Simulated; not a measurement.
# AlH₃ (triplet): inputs that go wrong at scale of all distances = 1.099

3 inputs are run for AlH₃ (triplet) as typed; the log has to tell whether the result can be used and what must change.

Computed with an electronic-structure code, Gaussian basis. Level: the settings change from run to run.

19 further runs of the same task are left out: 14 that didn't finish, 5 set aside as unsound or not needed.

## (1) The geometry

The geometry derives from a PBE0/def2-TZVP stationary point (not a proven minimum). All distances are scaled together.

4 atoms, charge 0, spin multiplicity 3.

Atoms are counted from 1 here; the program's logs count them from 0.

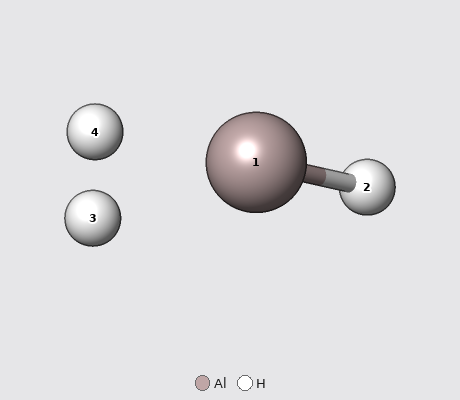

The geometry (aluminium light grey, hydrogen white); atoms are numbered from 1 in the order of the file.

## (2) Input 1

in.yaml

```yaml
crystal:
  periodic: [false, false, false]
  atoms:
    - {symbol: Al, position_ang: [0.000000, 0.081780, -0.105101]}
    - {symbol: H, position_ang: [0.000000, -1.508278, -0.828626]}
    - {symbol: H, position_ang: [0.462294, -0.340441, 1.821033]}
    - {symbol: H, position_ang: [-0.462294, -0.340441, 1.821033]}
basis:
  gaussian: {orbitals: STO-3G, point_charges: [{charge: 0.50, position_ang: [3.428, -0.799, -0.555]}]}
magnetization: {spin_polarized: false, initial_magnetization: 2}
correlation: {method: sc_nevpt2, electrons: valence, active_space: {window: {electrons: 4, orbitals: 3}}}
output: {forces: true}
```

Started as:

```console
$ dft run in.yaml --threads 1 --pin off --events-out ev --progress --plain --max-ram 2393MiB
```

Log:

```text
Functional definition: HF
  name "HF"
  cite "Fock, Z. Phys. 61, 126 (1930) doi:10.1007/BF01340294"
  parent pbe
  exchange = exact_x
  correlation = 0
129 factors; integrals over basis functions are off by at most 4.5e-5 eV
mean field evaluation 1: about -6542.2578 eV, gradient 6.3e0 eV
mean field evaluation 2: about -6542.2810 eV, gradient 6.2e0 eV
mean field evaluation 4: about -6543.2949 eV, gradient 1.9e0 eV
mean field evaluation 8: about -6543.4300 eV, gradient 2.3e-3 eV
mean field -6543.42996576 eV, -240.4666159457 hartree, gradient 3.6e-6 eV, S^2 2.000000; 0 other end points of the search recorded, 0 dependent functions left out
reference -6543.42996576 eV, -240.4666159457 hartree; 9, 7 occupied and 3, 5 virtual orbitals, 129 factors
state -6543.42996576 eV, -240.4666159457 hartree
state -6543.42996576 eV, -240.4666159457 hartree; corrected -6544.27695041 eV, -240.4977420573 hartree
WARN: 1 active orbitals are nearly empty or full. The corrections depend on them more than the energy does, and are more stable in an active space without them
the calculation of the forces begins
Error: an active orbital is full or empty, and SC-NEVPT2 has no forces then: leave it out of the active space
```

Wall time 0.09 s (1 thread of Arm Neoverse V1, shared host).

**Diagnosis.** The run stopped with an error. It says: «an active orbital is full or empty, and SC-NEVPT2 has no forces then: leave it out of the active space». Cure: drop the forces, or choose an active space whose orbitals are all partly filled.

## (3) Input 2

in.yaml

```yaml
crystal:
  periodic: [false, false, false]
  atoms:
    - {symbol: Al, position_ang: [0.000000, 0.081780, -0.105101]}
    - {symbol: H, position_ang: [0.000000, -1.508278, -0.828626]}
    - {symbol: H, position_ang: [0.462294, -0.340441, 1.821033]}
    - {symbol: H, position_ang: [-0.462294, -0.340441, 1.821033]}
basis:
  gaussian: {orbitals: def2-SVP}
magnetization: {spin_polarized: false, initial_magnetization: 2}
correlation: {method: fic_mrcisd_q, electrons: outside_noble_gas, active_space: {window: {electrons: 5, orbitals: 4}}}
```

Same command.

Log:

```text
Functional definition: HF
  name "HF"
  cite "Fock, Z. Phys. 61, 126 (1930) doi:10.1007/BF01340294"
  parent pbe
  exchange = exact_x
  correlation = 0
315 factors; integrals over basis functions are off by at most 1.2e-3 eV
mean field evaluation 1: about -6623.6421 eV, gradient 7.4e0 eV
mean field evaluation 2: about -6623.6443 eV, gradient 7.4e0 eV
mean field evaluation 4: about -6624.4691 eV, gradient 9.6e-1 eV
mean field evaluation 8: about -6624.4981 eV, gradient 5.1e-3 eV
mean field -6624.49809903 eV, -243.4458148932 hartree, gradient 4.2e-6 eV, S^2 2.000000; 0 other end points of the search recorded, 0 dependent functions left out
reference -6624.49809903 eV, -243.4458148932 hartree; 9, 7 occupied and 24, 26 virtual orbitals, 315 factors
Error: 5 electrons in 4 orbitals form no window around the highest filled level of the reference
```

Wall time 0.12 s (1 thread of Arm Neoverse V1, shared host).

Diagnosis: The run stopped with an error. The active window can't be built from these electrons and orbitals. Cure: choose counts that fit the spin, the electrons and the basis.

## (4) Input 3

in.yaml

```yaml
crystal:
  periodic: [false, false, false]
  atoms:
    - {symbol: Al, position_ang: [0.000000, 0.081780, -0.105101]}
    - {symbol: H, position_ang: [0.000000, -1.508278, -0.828626]}
    - {symbol: H, position_ang: [0.462294, -0.340441, 1.821033]}
    - {symbol: H, position_ang: [-0.462294, -0.340441, 1.821033]}
basis:
  gaussian: {orbitals: def2-SVPD, fitting: {mean_field: def2-universal-jkfit}}
magnetization: {spin_polarized: false, initial_magnetization: 2}
correlation: {method: fic_mrcisd_q, electrons: outside_noble_gas, active_space: {window: {electrons: 4, orbitals: 4}, states: [{multiplicity: 3, weights: [1, 1]}], root: 2}}
```

The command is unchanged.

Log:

```text
Error: the active space averages no state 2, counted from zero
```

It took 0.03 s on 1 thread of Arm Neoverse V1, shared host.

What is wrong: The run was refused. The root asked for lies beyond the states averaged. To mend it, average more states or name a lower root.

## (5) Summary

| input | level | ended | cause | time |
| --- | --- | --- | --- | --- |
| 1 | NEVPT2(4,3)/STO-3G | stopped by an error | an active orbital is full or empty, and SC-NEVPT2 has no forces then: leave it out of the active space | 0.09 s |
| 2 | MRCISD+Q(5,4)/def2-SVP | stopped by an error | the active window can't be built from these electrons and orbitals | 0.12 s |
| 3 | MRCISD+Q(4,4)/def2-SVPD | refused | the root asked for lies beyond the states averaged | 0.03 s |

2 stopped by an error, 1 refused.
